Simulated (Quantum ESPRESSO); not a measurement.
# The band structure of CdS

Hawleyite (CdS), cubic, space group F4̄3m (No. 216), a = 5.833 Å. The plot shows bands calculated in Quantum ESPRESSO with the PBE functional (a plane-wave cutoff of 1279 eV). Dots are the computed points. Zero is the top of the valence band.

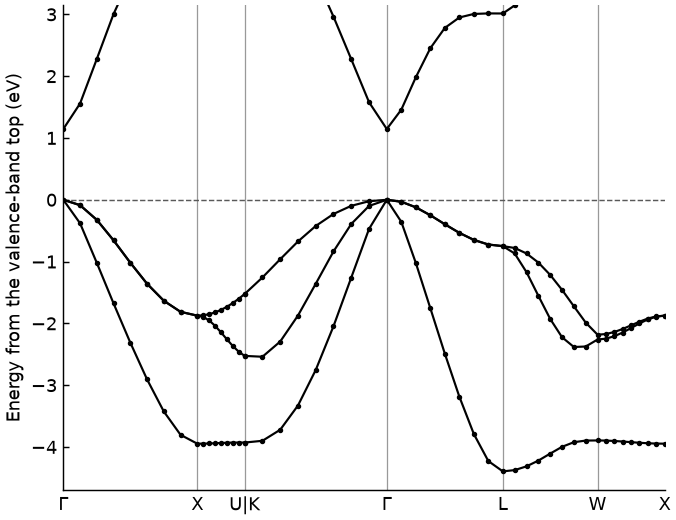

## Read from the plot

1. Where on the path is the highest filled state?
2. Where does the lowest empty state lie?
3. Is the gap on this path direct, and how large is it?

## Answers

1. At Γ.
2. At Γ.
3. Direct, 1.14 eV.

PBE as a rule gives too small a gap, so the measured one is probably larger. Spin–orbit coupling isn't included.

Measured cost of this study's runs, whether or not they are used above (Quantum ESPRESSO's pw.x, PBE, CdS, 2 atoms, cutoff 94 Ry), all on 4 MPI ranks of Arm Neoverse V1, shared host:

| run | k-mesh | wall time |
| --- | --- | --- |
| SCF | 6×6×6 | 9.2 s |
| bands at fixed density | – | 7.9 s |

Each time is that of one step. Some steps read the files of earlier runs, which need not all be listed here.

[This study's Quantum ESPRESSO runs used version 7.5.]
